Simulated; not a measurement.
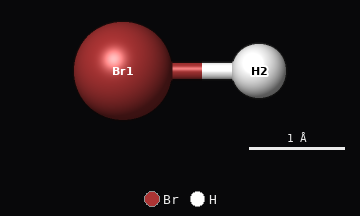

**Figure 1.** The input geometry (ball-and-stick view, seen on its broad side; atoms are numbered from 1 in the order of the input).

Geometry relaxation, with input and output: HBr

- system: HBr
- method: RKS PBE0-D4/def2-TZVP

Figures and captions count atoms from 1; the log counts them from 0 in places.

### Input file
```yaml
crystal:
  periodic: [false, false, false]
  atoms:
    - {symbol: Br, position_ang: [2.426459, -0.057565, -1.970221]}
    - {symbol: H, position_ang: [1.760546, 0.009967, -0.704322]}
basis:
  gaussian: {orbitals: def2-TZVP}
hamiltonian: {xc: pbe0, dispersion: d4}
relax: {f_tol: 0.005, max_steps: 200}
```

Run on 4 threads of Arm Neoverse V2, 23 GiB of memory available, shared host.

Command:
```bash
dft run in.yaml --threads 4 --pin off --events-out ev --progress --plain --max-ram 9574MiB
```

### Log
```
Functional definition: PBE0
  name "PBE0"
  cite "Adamo & Barone, J. Chem. Phys. 110, 6158 (1999) doi:10.1063/1.478522"
  cite "Perdew, Burke & Ernzerhof, Phys. Rev. Lett. 77, 3865 (1996) doi:10.1103/PhysRevLett.77.3865"
  parent pbe
  parameter a = 0.25
  parameter kappa = 0.804
  parameter beta = 0.06672455060314922
  exchange = (1 - a)*pbe_x(kappa = kappa, mu = beta*pi^2/3) + a*exact_x
  correlation = pbe_c(beta = beta)
457 factors; their error is unknown
mean field evaluation 1: about -70054.0275 eV, gradient 6.5e0 eV
mean field evaluation 2: about -70054.0926 eV, gradient 3.6e0 eV
mean field evaluation 4: about -70054.1306 eV, gradient 6.9e-2 eV
mean field evaluation 8: about -70054.5711 eV, gradient 4.8e-3 eV
mean field -70054.57111529 eV, -2574.4580037931 hartree, gradient 2.3e-5 eV, S^2 0.000000; 0 other end points of the search recorded, 0 dependent functions left out
the calculation of the forces begins
reference -70054.57113258 eV, -2574.4580044284 hartree; 18, 18 occupied and 36, 36 virtual orbitals, 457 factors
relax step   1: F+E_penalty+E_count = -70054.57663839 eV  Δ(F+E_penalty+E_count) = +0.000e0 eV  max|allowed force component| = 2.553e-1 eV/Å  Δτ_max = 0.0000 Å  (23 SCF iters, accepted)
these checks for a lower state are left out or cut short: starts, cluster_reference, orbital_swaps, neighbouring_geometries, increment
457 factors; their error is unknown
mean field evaluation 16: about -70054.1321 eV, gradient 3.9e-4 eV
mean field -70054.57273369 eV, -2574.4580632683 hartree, gradient 9.2e-6 eV, S^2 0.000000; 0 other end points of the search recorded, 0 dependent functions left out
the calculation of the forces begins
reference -70054.57275097 eV, -2574.4580639033 hartree; 18, 18 occupied and 36, 36 virtual orbitals, 457 factors
relax step   2: F+E_penalty+E_count = -70054.57825365 eV  Δ(F+E_penalty+E_count) = -1.615e-3 eV  max|allowed force component| = 4.398e-2 eV/Å  Δτ_max = 0.0047 Å  (28 SCF iters, accepted)
these checks for a lower state are left out or cut short: starts, cluster_reference, orbital_swaps, neighbouring_geometries, increment
457 factors; their error is unknown
mean field -70054.57278216 eV, -2574.4580650495 hartree, gradient 9.1e-6 eV, S^2 0.000000; 0 other end points of the search recorded, 0 dependent functions left out
the calculation of the forces begins
reference -70054.57279944 eV, -2574.4580656844 hartree; 18, 18 occupied and 36, 36 virtual orbitals, 457 factors
relax step   3: F+E_penalty+E_count = -70054.57830147 eV  Δ(F+E_penalty+E_count) = -4.782e-5 eV  max|allowed force component| = 4.273e-4 eV/Å  Δτ_max = 0.0010 Å  (29 SCF iters, accepted)
457 factors; their error is unknown
mean field evaluation 32: about -70054.1322 eV, gradient 1.2e-4 eV
```

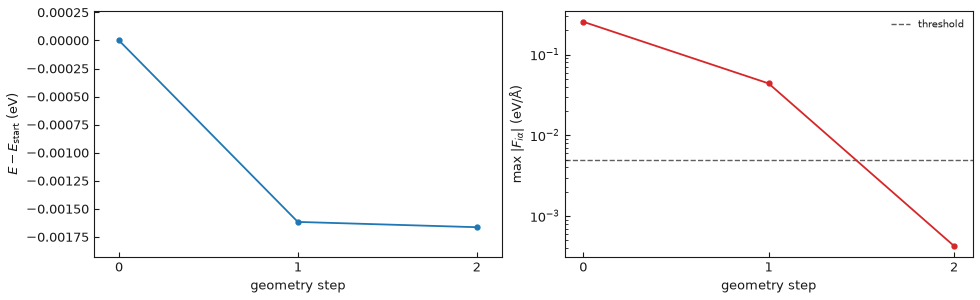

**Figure 2.** Progress of the relaxation, step by step (the first geometry is step 0 here and step 1 in the log). The largest moves after the best rigid fit, 0.006 Å, are those of Br1 and H2. By element the largest moves are H 0.006 Å, Br 0.006 Å. Among the contacts that change: Br1–H2 1.432 → 1.421 Å. After 2 geometry steps the energy has fallen by 0.002 eV. The largest force component goes from 0.26 to 0.00043 eV/Å. (Atoms are counted from 1 in the order of the input.)

```
mean field -70054.57278216 eV, -2574.4580650495 hartree, gradient 9.1e-6 eV, S^2 0.000000; 1 other end points of the search recorded, 0 dependent functions left out
the calculation of the forces begins
reference -70054.57279944 eV, -2574.4580656844 hartree; 18, 18 occupied and 36, 36 virtual orbitals, 457 factors
Total energy: -70054.57831875 eV, -2574.4582685154 hartree
Atom 0 at     2.423802    -0.057296    -1.965170 Å, force     0.000225    -0.000023    -0.000427 eV/Å
Atom 1 at     1.763203     0.009698    -0.709373 Å, force    -0.000225     0.000023     0.000427 eV/Å
Dipole moment:    -0.092234     0.009354     0.175337 e Å
```

### Trajectory as extended XYZ (Å, eV, eV/Å), 3 frames, from step=1 to step=3
```
2
Properties=species:S:1:pos:R:3:forces:R:3 step=1 energy=-70054.57664
Br    2.4265   -0.0576   -1.9702   -0.1343   0.0136   0.2553
H     1.7605    0.0100   -0.7043    0.1343  -0.0136  -0.2553
2
Properties=species:S:1:pos:R:3:forces:R:3 step=2 energy=-70054.57825
Br    2.4243   -0.0573   -1.9660   -0.0231   0.0023   0.0440
H     1.7628    0.0097   -0.7085    0.0231  -0.0023  -0.0440
2
Properties=species:S:1:pos:R:3:forces:R:3 step=3 energy=-70054.57830
Br    2.4238   -0.0573   -1.9652    0.0002   0.0000  -0.0004
H     1.7632    0.0097   -0.7094   -0.0002   0.0000   0.0004
```

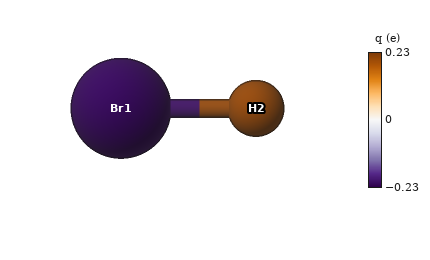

**Figure 3.** Mulliken charges, as the colour of each atom (ball-and-stick view, seen at a tilt; atoms are numbered from 1 in the order of the input). By element: Br −0.22 and H +0.22 e.

### Summary

```json
{"quantity": "outcome", "value": "converged"}
{"quantity": "total energy", "value": "−70054.5783 eV"}
{"quantity": "mean-field energy", "value": "−70054.5728 eV"}
{"quantity": "dispersion energy", "value": "−0.0055 eV"}
{"quantity": "SCF solution under orbital rotations", "value": "stable"}
{"quantity": "largest force (length of the vector) at the end", "value": "under 0.001 eV/Å"}
{"quantity": "dipole moment", "value": "0.95 D"}
{"quantity": "wall time", "value": "0.85 s (CPU time 2.6 s)"}
{"quantity": "peak memory", "value": "0.46 GiB"}
```
